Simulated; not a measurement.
Run report: CS2, single-point calculation

The run: single-point calculation of CS2. Method and program: RKS wB97M-V/def2-TZVPPD.

The input adds 2 ghost centres (basis functions without nuclei or electrons, not drawn) at the places of a partner molecule, so the energy is that in the basis of the pair. The geometry: rigid move from PBE0-D4/def2-TZVPD.

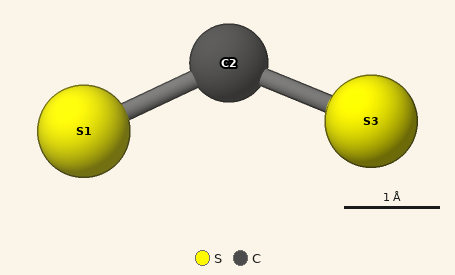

Figure 1. The input geometry (ball-and-stick view, seen at a tilt; atoms are numbered from 1 in the order of the input).

**Input file**
```yaml
crystal:
  periodic: [false, false, false]
  atoms:
    - {symbol: S, position_ang: [-0.207207, 1.520789, 1.022414]}
    - {symbol: C, position_ang: [0.040387, -0.119828, 0.678781]}
    - {symbol: S, position_ang: [0.274471, -1.393890, 1.732448]}
basis:
  gaussian:
    orbitals: "def2-TZVPPD.json"
    ghost_atoms:
      - {symbol: O, position_ang: [0.036515, -0.431011, -0.990799]}
      - {symbol: H, position_ang: [-0.112098, 0.426046, -1.420112]}
hamiltonian: {xc: {name: wB97M-V}}
```

Launched with:
```bash
dft run in.yaml --threads 2 --pin off --events-out ev --progress --plain --max-ram 5222MiB
```

**Output**
```
Functional definition: wB97M-V
  name "wB97M-V"
  cite "Mardirossian & Head-Gordon, J. Chem. Phys. 144, 214110 (2016) doi:10.1063/1.4952647"
  cite "Becke, J. Chem. Phys. 107, 8554 (1997) doi:10.1063/1.475007"
  cite "Vydrov & Van Voorhis, J. Chem. Phys. 133, 244103 (2010) doi:10.1063/1.3521275"
  # Of w^i u^j: cxij and so on, Table III.
  parameter omega = 0.3/bohr
  parameter cx = 0.15
  parameter cx01 = 1.007
  parameter cx10 = 0.259
  parameter css00 = 0.443
  parameter css04 = -1.437
  parameter css10 = -4.535
  parameter css20 = -3.390
  parameter css43 = 4.278
  parameter cos00 = 1.000
  parameter cos10 = 1.358
  parameter cos20 = 2.924
  parameter cos21 = -8.812
  parameter cos60 = -1.390
  parameter cos61 = 9.142
  parameter b = 6.0
  parameter c = 0.01
  gx(w, u) = 1 - cx + cx01*u + cx10*w
  gss(w, u) = css00 + css04*u^4 + css10*w + css20*w^2 + css43*w^4*u^3
  gos(w, u) = cos00 + cos10*w + (cos20 + cos21*u)*w^2 + (cos60 + cos61*u)*w^6
  exchange = spin_sum(e_x_unif_sr(omega)*gx(b97_w, b97_u_x)) + cx*exact_x_sr(omega) + exact_x_lr(omega)
  correlation = spin_sum(e_c_pw_mod_same_spin*gss(b97_w, b97_u_same))
      + integral(e_c_pw_mod_opposite_spin*gos(b97_w_opposite, b97_u_opposite)) + vv10(b, c)
1044 factors; their error is unknown
242 factors; integrals over basis functions are off by at most 4.3e-5 eV
mean field evaluation 1: about -22704.7267 eV, gradient 1.2e1 eV
mean field evaluation 2: about -22704.6158 eV, gradient 1.6e1 eV
mean field evaluation 4: about -22705.1810 eV, gradient 7.6e-1 eV
mean field evaluation 8: about -22705.1843 eV, gradient 5.0e-2 eV
mean field evaluation 16: about -22705.2118 eV, gradient 4.6e-4 eV
mean field -22705.21178398 eV, -834.4011429160 hartree, gradient 4.0e-5 eV, S^2 0.000000; 0 other end points of the search recorded, 0 dependent functions left out
reference -22705.21186355 eV, -834.4011458399 hartree; 19, 19 occupied and 177, 177 virtual orbitals, 1044 factors
Total energy: -22705.21186355 eV, -834.4011458399 hartree
```

**Summary**

```csv
quantity,value
outcome,converged
total energy,−22705.2119 eV
SCF solution under orbital rotations,stable
hardware,"2 threads of Arm Neoverse V1, 23 GiB of memory available, shared host"
wall time,9.5 s (CPU time 18 s)
peak memory,0.56 GiB
```
